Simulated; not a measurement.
# CaGdAlO₄: which moments are parallel?

CaGdAlO₄, tetragonal, space group I4mm (No. 107). Collinear spins, LDA+U. Red arrows stand for moments up, blue ones for moments down; the arrows' direction in space is only a way to draw them. Other atoms are drawn small. Thin lines mark a cell that repeats in the calculation.

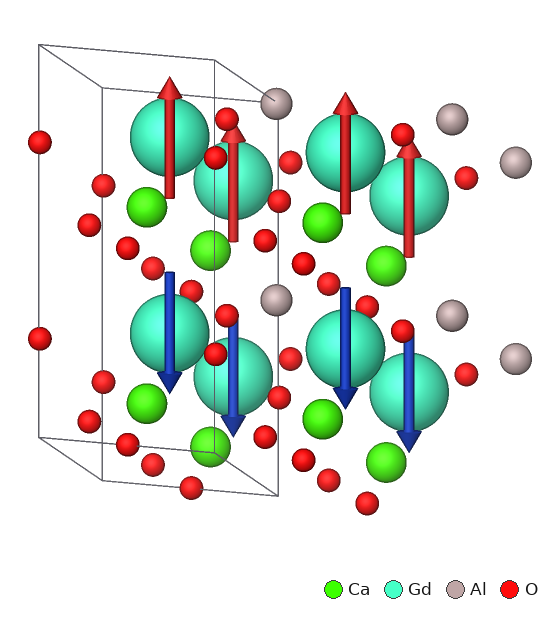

The Gd atoms carry 6.85 μB each, as the program attributes them to the atoms. Counted once each, as many moments point up as down, so the order is antiferromagnetic; the picture shows some atoms more than once. Seen from any one Gd atom, of the 4 Gd at 3.69 Å, 2 are parallel and 2 antiparallel; all four Gd at 5.23 Å are antiparallel; of the 8 Gd at 6.53 Å, 4 are parallel and 4 antiparallel. One run doesn't tell whether another order has a lower energy.

Cost of the run (SCF, LDA+U, spin-polarised, CaGdAlO4, 14 atoms, k-mesh 12×6×12, cutoff 420 eV): 2 min of wall time on 4 threads of Arm Neoverse V1, shared host.
